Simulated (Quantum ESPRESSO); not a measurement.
# Monolayer CdCl2: surface electronic structure, part 2 of 8

Aim: the bands that angle-resolved photoemission would see on monolayer CdCl2, and the vacuum level. Spin–orbit coupling is left out of the bands unless a step names it.

Quantum ESPRESSO 7.5; DFT, PBEsol, plane waves, ultrasoft GBRV pseudopotentials, scalar-relativistic.

So far, gap on the k-mesh (eV): step 2 (the crystal that the slab is cut from) 2.90.

## 3. Relaxing the atoms

System of this step: CdCl2. The cell holds 3 atoms: 2 Cl and 1 Cd. Its edges and angles: a = 4.077 Å, b = 4.077 Å, c = 17.875 Å, α = 90.0°, β = 90.0°, γ = 90.0°. It derives from CdCl2. How the cell was made: sheets cut from a layered crystal; 1 sheet. Regions: L1, 1 atom (1 Cl); L2, 1 atom (1 Cd); L3, 1 atom (1 Cl). Vacuum lies along c.

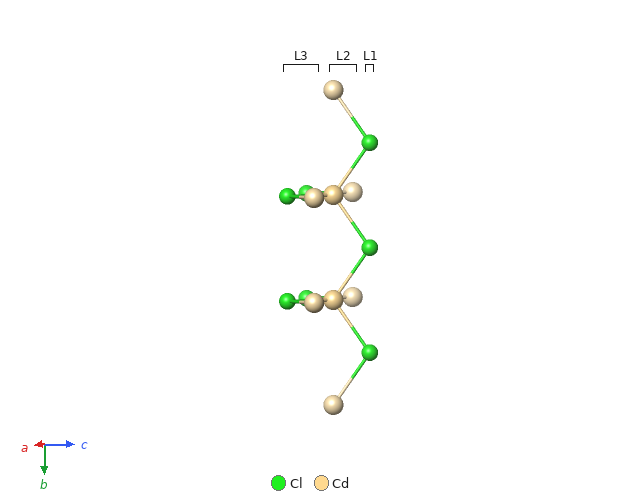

The cell of this step (chlorine green, cadmium orange). 1×2×1 cells are drawn. Some periodic images of atoms are drawn too.

The cut or typed positions aren't at rest, and spectra shift with geometry, so the relaxation comes first. A dispersion term is on.

File relax.in:

```
&control
  calculation = 'vc-relax'
  prefix = 'pes'
  outdir = './tmp'
  pseudo_dir = './pp'
  tprnfor = .true.
  nstep = 45
  forc_conv_thr = 0.00117
/
&system
  ibrav = 0
  nat = 3
  ntyp = 2
  ecutwfc = 40.0
  ecutrho = 200.0
  occupations = 'smearing'
  nbnd = 21
  smearing = 'fd'
  degauss = 0.00147
  vdw_corr = 'dft-d3'
  dftd3_version = 4
/
&electrons
  conv_thr = 1.8e-08
  mixing_beta = 0.3
  electron_maxstep = 120
  mixing_mode = 'local-TF'
/
&ions
/
&cell
  cell_dofree = '2Dxy'
/
ATOMIC_SPECIES
Cl 35.4500 cl_pbesol_v1.4.uspp.F.UPF
Cd 112.4140 cd_pbesol_v1.uspp.F.UPF
CELL_PARAMETERS angstrom
 4.077075690 0.000000000 0.000000000
 0.000000000 4.077075690 0.000000000
 0.000000000 0.000000000 17.874857451
ATOMIC_POSITIONS crystal
Cl 0.500000000 0.000000000 0.580416234
Cd 0.500000000 0.500000000 0.500000000
Cl 0.000000000 0.500000000 0.419583766
K_POINTS automatic
6 6 1 0 0 0
```

Started as:

```console
$ OMP_NUM_THREADS=1 mpirun -n 4 pw.x -nk 4 -in relax.in > relax.out
```

The program printed:

```text
[banner, memory and clock lines left out]
Program PWSCF v.7.5 starts

          URL

     Message from routine setup:
     using ibrav=0 with symmetry is DISCOURAGED, use correct ibrav instead

     G-vector sticks info

     bravais-lattice index     =            0
     lattice parameter (alat)  =       7.7046  a.u.
     unit-cell volume          =    2005.1032 (a.u.)^3
     number of atoms/cell      =            3
     number of atomic types    =            2
     number of electrons       =        26.00
     number of Kohn-Sham states=           21
     kinetic-energy cutoff     =      40.0000  Ry
     charge density cutoff     =     200.0000  Ry
     scf convergence threshold =      1.8E-08
     mixing beta               =       0.3000
     number of iterations used =            8  local-TF  mixing
     energy convergence thresh.=      1.0E-04
     force convergence thresh. =      1.2E-03
     press convergence thresh. =      5.0E-01
     Exchange-correlation= SLA  PW   PSX  PSC
                           (   1   4  10   8   0   0   0)
     nstep                     =           45

     celldm(1)=   7.704556  celldm(2)=   0.000000  celldm(3)=   0.000000
     celldm(4)=   0.000000  celldm(5)=   0.000000  celldm(6)=   0.000000

     crystal axes: (cart. coord. in units of alat)
               a(1) = (   1.000000   0.000000   0.000000 )
               a(2) = (   0.000000   1.000000   0.000000 )
               a(3) = (   0.000000   0.000000   4.384235 )

     reciprocal axes: (cart. coord. in units 2 pi/alat)
               b(1) = (  1.000000  0.000000  0.000000 )
               b(2) = (  0.000000  1.000000  0.000000 )
               b(3) = (  0.000000  0.000000  0.228090 )

     PseudoPot. # 1 for Cl read from file:
     ./pp/cl_pbesol_v1.4.uspp.F.UPF
     Pseudo is Ultrasoft + core correction, Zval =  7.0
     Generated by new atomic code, or converted to UPF format
     Using radial grid of  909 points,  6 beta functions with:
                l(1) =   0
                l(2) =   0
                l(3) =   1
                l(4) =   1
                l(5) =   2
                l(6) =   2
     Q(r) pseudized with  8 coefficients,  rinner =    1.300   1.300   1.300
                                                       1.300   1.300

     PseudoPot. # 2 for Cd read from file:
     ./pp/cd_pbesol_v1.uspp.F.UPF
     Pseudo is Ultrasoft + core correction, Zval = 12.0
     Generated by new atomic code, or converted to UPF format
     Using radial grid of  889 points,  6 beta functions with:
                l(1) =   0
                l(2) =   0
                l(3) =   1
                l(4) =   1
                l(5) =   2
                l(6) =   2
     Q(r) pseudized with  6 coefficients,  rinner =    1.000   1.000   1.000
                                                       1.000   1.000

     atomic species   valence    mass     pseudopotential
     Cl                7.00    35.45000     Cl( 1.00)
     Cd               12.00   112.41400     Cd( 1.00)

      8 Sym. Ops. (no inversion) found

   Cartesian axes

     site n.     atom                  positions (alat units)
         1        Cl     tau(   1) = (   0.5000000   0.0000000   2.5446811  )
         2        Cd     tau(   2) = (   0.5000000   0.5000000   2.1921174  )
         3        Cl     tau(   3) = (   0.0000000   0.5000000   1.8395538  )

     DFT-D3 Dispersion Correction (3-body terms):
       Reference C6 values for interpolation:

         atom   Coordination number   C6
         Cl         0.000           184.69
         Cl         0.997           180.80
         Cd         0.000           936.38
         Cd         1.954           526.90

       Values used:

         atom   Coordination number  R0_AB[au]  C6      C8
         Cl         1.944            2.933    180.80   7543.50
         Cd         4.001            3.271    526.90  49267.81
         Cl         1.944            2.933    180.80   7543.50

         Molecular C6 ( Ry / a.u.^6 ) =      2468.21

     number of k points=    10  Fermi-Dirac smearing, width (Ry)=  0.0015
                       cart. coord. in units 2pi/alat
        k(    1) = (   0.0000000   0.0000000   0.0000000), wk =   0.0555556
        k(    2) = (   0.0000000   0.1666667   0.0000000), wk =   0.2222222
        k(    3) = (   0.0000000   0.3333333   0.0000000), wk =   0.2222222
        k(    4) = (   0.0000000  -0.5000000   0.0000000), wk =   0.1111111
        k(    5) = (   0.1666667   0.1666667   0.0000000), wk =   0.2222222
        k(    6) = (   0.1666667   0.3333333   0.0000000), wk =   0.4444444
        k(    7) = (   0.1666667  -0.5000000   0.0000000), wk =   0.2222222
        k(    8) = (   0.3333333   0.3333333   0.0000000), wk =   0.2222222
        k(    9) = (   0.3333333  -0.5000000   0.0000000), wk =   0.2222222
        k(   10) = (  -0.5000000  -0.5000000   0.0000000), wk =   0.0555556

     Dense  grid:    95989 G-vectors     FFT dimensions: (  36,  36, 160)

     Smooth grid:    68533 G-vectors     FFT dimensions: (  32,  32, 144)

     Check: negative core charge=   -0.000001

     Initial potential from superposition of free atoms

     starting charge      25.4999, renormalised to      26.0000

     negative rho (up, down):  5.301E-02 0.000E+00
     Starting wfcs are   17 randomized atomic wfcs +    4 random wfcs

     per-process dynamical memory:    76.4 Mb

     Self-consistent Calculation

     iteration #  1     ecut=    40.00 Ry     beta= 0.30
     Davidson diagonalization with overlap
     ethr =  1.00E-02,  avg # of iterations =  8.2

     Threshold (ethr) on eigenvalues was too large:
     Diagonalizing with lowered threshold

     Davidson diagonalization with overlap
     ethr =  1.95E-04,  avg # of iterations =  5.9

     negative rho (up, down):  5.251E-02 0.000E+00

     total energy              =    -181.14108946 Ry
     estimated scf accuracy    <       0.05184012 Ry

     iteration #  2     ecut=    40.00 Ry     beta= 0.30
     Davidson diagonalization with overlap
     ethr =  1.99E-04,  avg # of iterations =  1.0

     negative rho (up, down):  5.152E-02 0.000E+00

     total energy              =    -181.12561376 Ry
     estimated scf accuracy    <       0.03368711 Ry

     iteration #  3     ecut=    40.00 Ry     beta= 0.30
     Davidson diagonalization with overlap
     ethr =  1.30E-04,  avg # of iterations =  2.0

     negative rho (up, down):  5.216E-02 0.000E+00

     total energy              =    -181.13054436 Ry
     estimated scf accuracy    <       0.00160932 Ry

     iteration #  4     ecut=    40.00 Ry     beta= 0.30
[...]
enthalpy           new  =    -181.1323999686 Ry

     CASE: enthalpy          _new < enthalpy          _old

     new trust radius        =       0.0877811391 bohr
     new conv_thr            =       0.0000000006 Ry

     new unit-cell volume =   1852.37026 a.u.^3 (   274.49295 Ang^3 )
     density =      1.10895 g/cm^3

CELL_PARAMETERS (angstrom)
   3.918720654   0.000000000   0.000000000
  -0.000000000   3.918720654   0.000000000
   0.000000000   0.000000000  17.874857451

ATOMIC_POSITIONS (crystal)
Cl               0.5000000000       -0.0000000000        0.5827917540
Cd               0.5000000000        0.5000000000        0.5000000000
Cl               0.0000000000        0.5000000000        0.4172082460

     XML data file
     NEW-OLD atomic charge density approx. for the potential
     New effective cutoffs (rho, wfc):  216.23   43.29

     Check: negative core charge=   -0.000001

[...]
per-process dynamical memory:    81.6 Mb

     Self-consistent Calculation

[...]
total energy              =    -181.13282744 Ry
[...]
ethr =  1.82E-11,  avg # of iterations =  4.3

[...]
total energy              =    -181.13282746 Ry
     estimated scf accuracy    <          1.8E-09 Ry

     iteration # 11     ecut=    40.00 Ry     beta= 0.30
     Davidson diagonalization with overlap
     ethr =  6.77E-12,  avg # of iterations =  2.6

[...]
End of self-consistent calculation

          k = 0.0000 0.0000 0.0000 (  8549 PWs)   bands (ev):

[...]
k =-0.0000 0.1734 0.0000 (  8543 PWs)   bands (ev):

[...]
k =-0.0000 0.3468 0.0000 (  8562 PWs)   bands (ev):

[...]
3.4546   3.8865   4.3407   4.8071   5.2685

          k = 0.0000-0.5202 0.0000 (  8596 PWs)   bands (ev):

[...]
4.2448   4.2690   4.6943   4.8738   4.9217

          k = 0.1734 0.1734 0.0000 (  8547 PWs)   bands (ev):

[...]
3.0160   3.4007   4.1799   4.2000   5.2388

          k = 0.1734 0.3468 0.0000 (  8569 PWs)   bands (ev):

[...]
3.5124   3.8812   4.4059   4.6888   5.3747

          k = 0.1734-0.5202 0.0000 (  8560 PWs)   bands (ev):

   -18.0306 -18.0060 -11.3736 -11.2478 -11.0713 -10.9002 -10.8805  -8.3062
    -6.7309  -6.0623  -5.6726  -5.5838  -5.2327   0.4497   2.4313   3.2064
     4.2078   4.3876   4.7995   5.0887   5.2217

          k = 0.3468 0.3468 0.0000 (  8557 PWs)   bands (ev):

   -18.0221 -17.9659 -11.2812 -11.2041 -11.1130 -10.9312 -10.8818  -8.0625
    -6.7748  -6.2772  -5.9461  -5.5991  -5.4827   0.8196   2.3691   2.4473
     4.2355   4.3959   4.8670   5.5578   5.7049

          k = 0.3468-0.5202 0.0000 (  8558 PWs)   bands (ev):

   -17.9723 -17.9642 -11.2368 -11.1527 -11.1264 -10.8775 -10.8686  -8.2574
    -6.7198  -6.4089  -5.9360  -5.7219  -5.6153   1.0108   2.1056   2.2183
     4.4586   5.3258   5.6557   5.6921   5.9737

          k =-0.5202-0.5202 0.0000 (  8572 PWs)   bands (ev):

   -17.9430 -17.9430 -11.1902 -11.1485 -11.0527 -10.8684 -10.8684  -8.3447
    -6.8331  -6.1508  -6.1508  -5.9022  -5.7718   1.1891   1.8581   1.8581
     4.6493   6.2747   6.3869   6.3869   6.5131

     the Fermi energy is    -2.7288 ev

!    total energy              =    -181.13282747 Ry
     estimated scf accuracy    <          1.2E-10 Ry
     smearing contrib. (-TS)   =       0.00000000 Ry
     internal energy E=F+TS    =    -181.13282747 Ry

     The total energy is F=E-TS. E is the sum of the following terms:
     one-electron contribution =    -571.45363392 Ry
     hartree contribution      =     294.74520522 Ry
     xc contribution           =     -57.75143712 Ry
     ewald contribution        =     153.35054431 Ry
     DFT-D3 Dispersion         =      -0.02350596 Ry

     convergence has been achieved in  11 iterations

[...]
Forces acting on atoms (cartesian axes, Ry/au):

     atom    1 type  1   force =     0.00000000    0.00000000    0.00482903
     atom    2 type  2   force =     0.00000000    0.00000000    0.00000000
     atom    3 type  1   force =     0.00000000    0.00000000   -0.00482903

     Total force =     0.006829     Total SCF correction =     0.000005

     Computing stress (Cartesian axis) and pressure

     negative rho (up, down):  5.032E-02 0.000E+00
          total   stress  (Ry/bohr**3)                   (kbar)     P=        1.30
   0.00000685   0.00000000   0.00000000            1.01        0.00        0.00
  -0.00000000   0.00000685   0.00000000           -0.00        1.01        0.00
   0.00000000   0.00000000   0.00001287            0.00        0.00        1.89

     Energy error            =      4.3E-04 Ry
     Gradient error          =      4.8E-03 Ry/Bohr
     Cell gradient error     =      1.0E+00 kbar

     number of scf cycles    =  12
     number of bfgs steps    =  11

     enthalpy           old  =    -181.1323999686 Ry
     enthalpy           new  =    -181.1328274729 Ry

     CASE: enthalpy          _new < enthalpy          _old

     new trust radius        =       0.0794675660 bohr
     new conv_thr            =       0.0000000007 Ry

     new unit-cell volume =   1818.32596 a.u.^3 (   269.44811 Ang^3 )
     density =      1.12972 g/cm^3

CELL_PARAMETERS (angstrom)
   3.882543007   0.000000000   0.000000000
  -0.000000000   3.882543007   0.000000000
   0.000000000   0.000000000  17.874857451

ATOMIC_POSITIONS (crystal)
Cl               0.5000000000       -0.0000000000        0.5846213341
Cd               0.5000000000        0.5000000000        0.5000000000
Cl               0.0000000000        0.5000000000        0.4153786659

     XML data file
     NEW-OLD atomic charge density approx. for the potential
     New effective cutoffs (rho, wfc):  220.24   44.10

     Check: negative core charge=   -0.000001

     negative rho (up, down):  4.981E-02 0.000E+00

     per-process dynamical memory:    81.6 Mb

     Self-consistent Calculation

     iteration #  1     ecut=    40.00 Ry     beta= 0.30
     Davidson diagonalization with overlap
     ethr =  1.00E-06,  avg # of iterations =  9.3

     negative rho (up, down):  4.970E-02 0.000E+00

     total energy              =    -181.13303310 Ry
     estimated scf accuracy    <       0.00013092 Ry

     iteration #  2     ecut=    40.00 Ry     beta= 0.30
     Davidson diagonalization with overlap
     ethr =  5.04E-07,  avg # of iterations =  1.0

     negative rho (up, down):  4.954E-02 0.000E+00

     total energy              =    -181.13300484 Ry
     estimated scf accuracy    <       0.00008246 Ry

     iteration #  3     ecut=    40.00 Ry     beta= 0.30
     Davidson diagonalization with overlap
     ethr =  3.17E-07,  avg # of iterations =  2.0

     negative rho (up, down):  4.957E-02 0.000E+00

     total energy              =    -181.13301579 Ry
     estimated scf accuracy    <       0.00000342 Ry

     iteration #  4     ecut=    40.00 Ry     beta= 0.30
     Davidson diagonalization with overlap
     ethr =  1.32E-08,  avg # of iterations =  4.9

     negative rho (up, down):  4.968E-02 0.000E+00

     total energy              =    -181.13301628 Ry
     estimated scf accuracy    <       0.00000161 Ry

     iteration #  5     ecut=    40.00 Ry     beta= 0.30
     Davidson diagonalization with overlap
     ethr =  6.19E-09,  avg # of iterations =  2.0

     negative rho (up, down):  4.966E-02 0.000E+00

     total energy              =    -181.13301649 Ry
     estimated scf accuracy    <       0.00000043 Ry

     iteration #  6     ecut=    40.00 Ry     beta= 0.30
     Davidson diagonalization with overlap
     ethr =  1.67E-09,  avg # of iterations =  1.1

     negative rho (up, down):  4.957E-02 0.000E+00

     total energy              =    -181.13301645 Ry
     estimated scf accuracy    <       0.00000034 Ry

     iteration #  7     ecut=    40.00 Ry     beta= 0.30
     Davidson diagonalization with overlap
     ethr =  1.31E-09,
```

The job ended after 4.8 min (4 MPI ranks of Arm Neoverse V1, shared host; 19 min of CPU time).

Step by step:

```csv
step,energy less that of the first step (eV),largest force (eV/Å),volume (Å³)
1,0.0000,0.1381,297.13
2,-0.0026,0.1119,296.57
3,-0.0050,0.0836,295.95
4,-0.0080,0.0449,295.03
5,-0.0113,0.0092,293.66
6,-0.0143,0.0835,291.60
7,-0.0157,0.1391,289.68
8,-0.0170,0.1649,288.14
9,-0.0189,0.1787,286.44
10,-0.0221,0.1841,283.90
11,-0.0270,0.1724,280.12
12,-0.0328,0.1242,274.49
13,-0.0354,0.0389,269.45
14,-0.0356,0.0210,270.09
15,-0.0324,0.0213,270.09
```

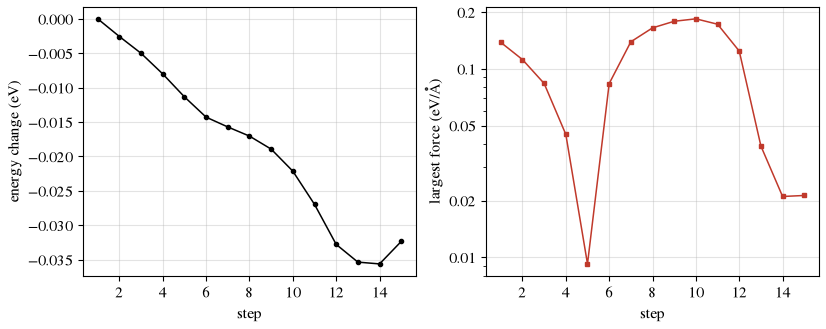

Energy and largest force along the relaxation.

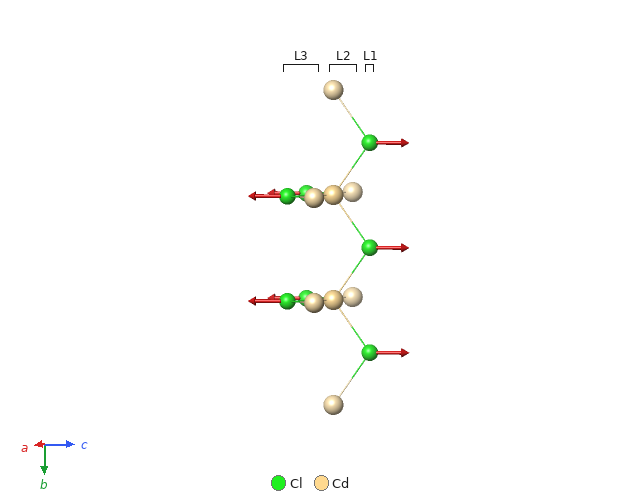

Displacements in the relaxation, exaggerated, measured against the changing cell; the longest in the cell stands for 0.08 Å. 1×2×1 cells are drawn. Some periodic images of atoms are drawn too.

```csv
cell as run,before,after,change
a (Å),4.077,3.887,-4.7 %
b (Å),4.077,3.887,-4.7 %
```

The atoms that moved most (Å, along periodic axes as changes of fractional coordinates times the final cell, across vacuum about the mean position):

```csv
atom,dx,dy,dz,length
Cl1,0.000,0.000,0.075,0.075
Cl3,0.000,0.000,-0.075,0.075
```

The relaxed structure:

```
CELL_PARAMETERS angstrom
3.88717 0.00000 0.00000
0.00000 3.88717 0.00000
0.00000 0.00000 17.87486
ATOMIC_POSITIONS crystal
Cl 0.50000 0.00000 0.58464
Cd 0.50000 0.50000 0.50000
Cl 0.00000 0.50000 0.41536
```

Numbers from this step:

- free energy: -2464.4372 eV
- Fermi energy: -2.607 eV
- pressure: 0.003 GPa
- gap on the k-mesh: 3.677 eV

The relaxation ends with a largest force of 0.021 eV/Å.

(Continued in part 3 of 8.)

[Logs are printed without paths, hosts, clocks, repeated set-up lines and the standing remarks that a program may print on its own settings, such as how far it seeks lower states.]

[Hosts, paths, dates, database ids (printed as entryN), source tags and the programs' standing remarks are cut or masked in the printed files.]

[Maps of the electrostatic potential energy from the unnamed code leave out the sawtooth potential of an applied field or a dipole correction, so their vacuum need not be flat; work functions include it.]
